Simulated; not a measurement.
# CH₃NSi: geometry at several levels

Aim: geometry at several levels, for CH₃NSi, with the cost of each level.

Program: an electronic-structure code. Level of theory: the levels named in each step. These are calculated values, not measurements.

**What was measured.**

“New molecules in IRC+10216: confirmation of C5S and tentative identification of MgCCH, NCCP, and SiH3CN”, 2014, arxiv:1408.6306 quotes, for the gas of CH3NSi: dipole moment 3.44 D.

The runs below are set against these values where they give the same quantity.

### 1 Starting point

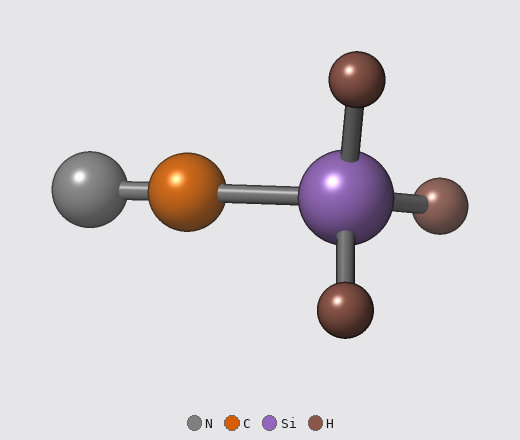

Start, viewed from a chosen angle; nitrogen grey, carbon orange, silicon purple, hydrogen brown.

Structure file:

```xyz
6

N     1.9026    0.0155    0.0094
C     0.7572    0.0043    0.0081
Si   -1.1092   -0.0084   -0.0070
H    -1.5049   -1.0261   -0.9784
H    -1.5263    1.3352   -0.4033
H    -1.5236   -0.3443    1.3545
```

### 2 A rough first relaxation, PBE-D4/def2-SVP

This run stands in another session on the same molecule. It ended at:

```xyz
6

N     1.9490    0.0158    0.0096
C     0.7757    0.0052    0.0065
Si   -1.0873   -0.0087   -0.0057
H    -1.5328   -1.0429   -0.9940
H    -1.5542    1.3565   -0.4092
H    -1.5546   -0.3497    1.3762
```

### 3 Relaxation, r2SCAN-D4/def2-TZVPP

input.yaml

```yaml
crystal:
  periodic: [false, false, false]
  atoms:
    - { symbol: "N", position_ang: [1.94902882, 0.01580295, 0.00956166] }
    - { symbol: C, position_ang: [0.77566791, 0.00516087, 0.00645786] }
    - { symbol: Si, position_ang: [-1.08726036, -0.00870404, -0.00573914] }
    - { symbol: H, position_ang: [-1.53275134, -1.04286982, -0.99396625] }
    - { symbol: H, position_ang: [-1.55422001, 1.35647925, -0.40920169] }
    - { symbol: H, position_ang: [-1.55461503, -0.34970921, 1.37622755] }
basis:
  gaussian: { orbitals: def2-TZVPP }
hamiltonian:
  xc: r2scan
  dispersion: d4
relax:
  f_tol: 0.002
  max_steps: 150
```

Started as:

```
> dft run input.yaml --threads 4 --pin off --max-ram 10240MiB --backend cpu --events-out ev --progress --plain --runs-dir out
```

The program printed (excerpt; [...] marks lines left out):

```text
Warning: RAYON_NUM_THREADS=4 ignored (pool sized by the plan → 4); use --threads N
[...]
Functional definition: r2SCAN
[...]
800 factors; their error is unknown
[...]
mean field -10451.73141049 eV, -384.0940448974 hartree, gradient 1.3e-5 eV, S^2 0.000000; 0 other end points of the search recorded, 0 dependent functions left out
[...]
reference -10451.73142126 eV, -384.0940452934 hartree; 15, 15 occupied and 131, 131 virtual orbitals, 800 factors
relax step   1: F+E_penalty+E_count = -10451.75195052 eV  Δ(F+E_penalty+E_count) = +0.000e0 eV  max|allowed force component| = 1.934e0 eV/Å  Δτ_max = 0.0000 Å  (26 SCF iters, accepted)
[...]
relax step   5: F+E_penalty+E_count = -10451.78428278 eV  Δ(F+E_penalty+E_count) = -1.872e-6 eV  max|allowed force component| = 3.422e-3 eV/Å  Δτ_max = 0.0003 Å  (19 SCF iters, accepted)
[...]
relax step   6: F+E_penalty+E_count = -10451.78428565 eV  Δ(F+E_penalty+E_count) = -2.879e-6 eV  max|allowed force component| = 1.492e-3 eV/Å  Δτ_max = 0.0009 Å  (31 SCF iters, accepted)
800 factors; their error is unknown
[...]
mean field -10451.76368687 eV, -384.0952310326 hartree, gradient 4.4e-5 eV, S^2 0.000000; 1 other end points of the search recorded, 0 dependent functions left out
[...]
reference -10451.76369761 eV, -384.0952314272 hartree; 15, 15 occupied and 131, 131 virtual orbitals, 800 factors
Total energy: -10451.78429639 eV, -384.0959884185 hartree
Atom 0 at     1.917041     0.014788     0.011235 Å, force     0.000994    -0.000157     0.000402 eV/Å
Atom 1 at     0.760968     0.005679     0.004871 Å, force    -0.001492     0.000041    -0.000133 eV/Å
Atom 2 at    -1.084429    -0.008522    -0.006122 Å, force     0.000681     0.000313    -0.000735 eV/Å
Atom 3 at    -1.518827    -1.029699    -0.981374 Å, force    -0.000201     0.000213     0.000054 eV/Å
Atom 4 at    -1.540368     1.339226    -0.404030 Å, force    -0.000300    -0.000331     0.000000 eV/Å
Atom 5 at    -1.538534    -0.345312     1.358761 Å, force     0.000317    -0.000079     0.000412 eV/Å
Dipole moment:    -0.716546    -0.005597    -0.004072 e Å
```

Run time: 11 s. Hardware: 4 threads of Arm Neoverse V1, shared host; peak memory 0.24 GiB.

Step by step:

| step | E - E(step 1) (eV) | largest force component (eV/Å) |
| --- | --- | --- |
| 1 | 0.0000 | 1.9343 |
| 2 | -0.0311 | 0.1567 |
| 3 | -0.0323 | 0.0500 |
| 4 | -0.0323 | 0.0052 |
| 5 | -0.0323 | 0.0034 |
| 6 | -0.0323 | 0.0015 |

Step 1 is the start.

Before: Bond lengths: N1–C2 1.173 Å, C2–Si3 1.863 Å, Si3–H4 1.498 Å, Si3–H5 1.498 Å, Si3–H6 1.498 Å. Angles: N1–C2–Si3 179.8°, C2–Si3–H4 107.9°, C2–Si3–H5 107.9°, C2–Si3–H6 107.9°, H4–Si3–H5 111.0°, H4–Si3–H6 111.0°, H5–Si3–H6 111.0°.

After: Bond lengths: N1–C2 1.156 Å, C2–Si3 1.845 Å, Si3–H4 1.477 Å, Si3–H5 1.477 Å, Si3–H6 1.477 Å. Angles: N1–C2–Si3 180.0°, C2–Si3–H4 107.7°, C2–Si3–H5 107.6°, C2–Si3–H6 107.7°, H4–Si3–H5 111.2°, H4–Si3–H6 111.2°, H5–Si3–H6 111.2°.

### 4 Relaxation, B3LYP-D4/def2-TZVPP

input.yaml, as its differences from that of step 3:

```diff
@@ -12,3 +12,3 @@
 hamiltonian:
-  xc: r2scan
+  xc: { name: B3LYP }
   dispersion: d4
```

Started as:

```
> dft run input.yaml --threads 4 --pin off --max-ram 10240MiB --backend cpu --events-out ev --progress --plain --runs-dir out
```

The program printed:

```text
Warning: RAYON_NUM_THREADS=4 ignored (pool sized by the plan → 4); use --threads N
The last accepted step is kept in <dir> (removed where the run ends without a failure and the disk answers)
Engine: dft, aarch64-unknown-linux-gnu
Functional definition: B3LYP
  parameter a0 = 0.2
  parameter ax = 0.72
  parameter ac = 0.81
  exchange = (1 - a0 - ax)*slater_x + ax*b88_x + a0*exact_x
  correlation = (1 - ac)*vwn_rpa_c + ac*lyp_c
803 factors; their error is unknown
mean field evaluation 1: about -10450.8020 eV, gradient 4.3e1 eV
mean field evaluation 2: about -10441.5506 eV, gradient 7.4e1 eV
mean field evaluation 4: about -10454.7002 eV, gradient 3.7e0 eV
mean field evaluation 8: about -10454.7357 eV, gradient 3.7e-2 eV
mean field evaluation 16: about -10454.7515 eV, gradient 3.4e-5 eV
mean field -10454.75149637 eV, -384.2050310063 hartree, gradient 3.4e-5 eV, S^2 0.000000; 0 other end points of the search recorded, 0 dependent functions left out
the calculation of the forces begins
reference -10454.75172778 eV, -384.2050395107 hartree; 15, 15 occupied and 131, 131 virtual orbitals, 803 factors
relax step   1: F+E_penalty+E_count = -10454.89466500 eV  Δ(F+E_penalty+E_count) = +0.000e0 eV  max|allowed force component| = 2.412e0 eV/Å  Δτ_max = 0.0000 Å  (25 SCF iters, accepted)
these checks for a lower state are left out or cut short: starts, cluster_reference, orbital_swaps, neighbouring_geometries, increment
803 factors; their error is unknown
mean field -10454.79421524 eV, -384.2066008959 hartree, gradient 2.2e-5 eV, S^2 0.000000; 0 other end points of the search recorded, 0 dependent functions left out
the calculation of the forces begins
reference -10454.79444558 eV, -384.2066093609 hartree; 15, 15 occupied and 131, 131 virtual orbitals, 803 factors
relax step   2: F+E_penalty+E_count = -10454.93816705 eV  Δ(F+E_penalty+E_count) = -4.350e-2 eV  max|allowed force component| = 1.366e-1 eV/Å  Δτ_max = 0.0310 Å  (29 SCF iters, accepted)
these checks for a lower state are left out or cut short: starts, cluster_reference, orbital_swaps, neighbouring_geometries, increment
803 factors; their error is unknown
mean field -10454.79528346 eV, -384.2066401524 hartree, gradient 2.1e-5 eV, S^2 0.000000; 0 other end points of the search recorded, 0 dependent functions left out
the calculation of the forces begins
reference -10454.79551360 eV, -384.2066486097 hartree; 15, 15 occupied and 131, 131 virtual orbitals, 803 factors
relax step   3: F+E_penalty+E_count = -10454.93931952 eV  Δ(F+E_penalty+E_count) = -1.152e-3 eV  max|allowed force component| = 3.990e-2 eV/Å  Δτ_max = 0.0065 Å  (30 SCF iters, accepted)
these checks for a lower state are left out or cut short: starts, cluster_reference, orbital_swaps, neighbouring_geometries, increment
803 factors; their error is unknown
mean field evaluation 32: about -10454.7953 eV, gradient 8.3e-2 eV
mean field -10454.79527537 eV, -384.2066398552 hartree, gradient 1.1e-5 eV, S^2 0.000000; 0 other end points of the search recorded, 0 dependent functions left out
the calculation of the forces begins
reference -10454.79550548 eV, -384.2066483116 hartree; 15, 15 occupied and 131, 131 virtual orbitals, 803 factors
relax step   4: F+E_penalty+E_count = -10454.93934493 eV  Δ(F+E_penalty+E_count) = -2.541e-5 eV  max|allowed force component| = 8.488e-3 eV/Å  Δτ_max = 0.0011 Å  (22 SCF iters, accepted)
these checks for a lower state are left out or cut short: starts, cluster_reference, orbital_swaps, neighbouring_geometries, increment
803 factors; their error is unknown
mean field -10454.79527296 eV, -384.2066397664 hartree, gradient 9.0e-5 eV, S^2 0.000000; 0 other end points of the search recorded, 0 dependent functions left out
the calculation of the forces begins
reference -10454.79550306 eV, -384.2066482224 hartree; 15, 15 occupied and 131, 131 virtual orbitals, 803 factors
relax step   5: F+E_penalty+E_count = -10454.93934764 eV  Δ(F+E_penalty+E_count) = -2.709e-6 eV  max|allowed force component| = 3.405e-3 eV/Å  Δτ_max = 0.0003 Å  (19 SCF iters, accepted)
these checks for a lower state are left out or cut short: starts, cluster_reference, orbital_swaps, neighbouring_geometries, increment
803 factors; their error is unknown
mean field -10454.79527730 eV, -384.2066399259 hartree, gradient 2.1e-5 eV, S^2 0.000000; 0 other end points of the search recorded, 0 dependent functions left out
the calculation of the forces begins
reference -10454.79550740 eV, -384.2066483821 hartree; 15, 15 occupied and 131, 131 virtual orbitals, 803 factors
relax step   6: F+E_penalty+E_count = -10454.93935073 eV  Δ(F+E_penalty+E_count) = -3.093e-6 eV  max|allowed force component| = 1.193e-4 eV/Å  Δτ_max = 0.0011 Å  (31 SCF iters, accepted)
803 factors; their error is unknown
mean field evaluation 64: about -10454.7953 eV, gradient 3.0e-5 eV
mean field -10454.79527730 eV, -384.2066399259 hartree, gradient 3.7e-5 eV, S^2 0.000000; 1 other end points of the search recorded, 0 dependent functions left out
the calculation of the forces begins
reference -10454.79550740 eV, -384.2066483821 hartree; 15, 15 occupied and 131, 131 virtual orbitals, 803 factors
Total energy: -10454.93958084 eV, -384.2119429832 hartree
Atom 0 at     1.915904     0.014659     0.011521 Å, force     0.000054    -0.000038     0.000098 eV/Å
Atom 1 at     0.763875     0.005744     0.004768 Å, force    -0.000055     0.000050    -0.000110 eV/Å
Atom 2 at    -1.087192    -0.008497    -0.006244 Å, force    -0.000066     0.000042    -0.000119 eV/Å
Atom 3 at    -1.518649    -1.027499    -0.979355 Å, force     0.000011     0.000031     0.000023 eV/Å
Atom 4 at    -1.540246     1.336347    -0.403237 Å, force     0.000020    -0.000062     0.000014 eV/Å
Atom 5 at    -1.537842    -0.344593     1.355886 Å, force     0.000037    -0.000022     0.000095 eV/Å
Dipole moment:    -0.730910    -0.005642    -0.004314 e Å
```

Wall time 8.4 s (4 threads of Arm Neoverse V1, shared host); peak memory 0.24 GiB.

Step by step:

```csv
step,energy from step 1 (eV),largest force component (eV/Å)
1,0.0000,2.4118
2,-0.0435,0.1366
3,-0.0447,0.0399
4,-0.0447,0.0085
5,-0.0447,0.0034
6,-0.0447,0.0001
```

Step 1 is the start.

Before: Bond lengths: N1–C2 1.173 Å, C2–Si3 1.863 Å, Si3–H4 1.498 Å, Si3–H5 1.498 Å, Si3–H6 1.498 Å. Angles: N1–C2–Si3 179.8°, C2–Si3–H4 107.9°, C2–Si3–H5 107.9°, C2–Si3–H6 107.9°, H4–Si3–H5 111.0°, H4–Si3–H6 111.0°, H5–Si3–H6 111.0°.

After: Bond lengths: N1–C2 1.152 Å, C2–Si3 1.851 Å, Si3–H4 1.474 Å, Si3–H5 1.474 Å, Si3–H6 1.474 Å. Angles: N1–C2–Si3 180.0°, C2–Si3–H4 107.6°, C2–Si3–H5 107.6°, C2–Si3–H6 107.6°, H4–Si3–H5 111.3°, H4–Si3–H6 111.3°, H5–Si3–H6 111.3°.

### 5 Geometries side by side

```csv
level,N1–C2 (Å),C2–Si3 (Å),rotational constants (MHz),dipole (D),CPU time
r2SCAN-D4/def2-TZVPP,1.1561,1.8455,"84346, 4984, 4984",3.44,37 s
B3LYP-D4/def2-TZVPP,1.1521,1.8512,"84704, 4976.8, 4976.8",3.51,28 s
```

Constants are for the commonest isotopes at the equilibrium geometry; times are CPU times of the relaxations.

### 6 What came out

| quantity | value |
| --- | --- |
| N1–C2 at B3LYP-D4/def2-TZVPP | 1.152 Å |
| C2–Si3 at B3LYP-D4/def2-TZVPP | 1.851 Å |

The N–C distance spreads over 0.004 Å, from B3LYP-D4/def2-TZVPP (shortest) to r2SCAN-D4/def2-TZVPP. A measured dipole moment of CH3NSi is 3.44 D (quoted in “New molecules in IRC+10216: confirmation of C5S and tentative identification of MgCCH, NCCP, and SiH3CN”, 2014, arxiv:1408.6306); the calculated 3.51 D misses it by +2.1 %. That is B3LYP-D4/def2-TZVPP.
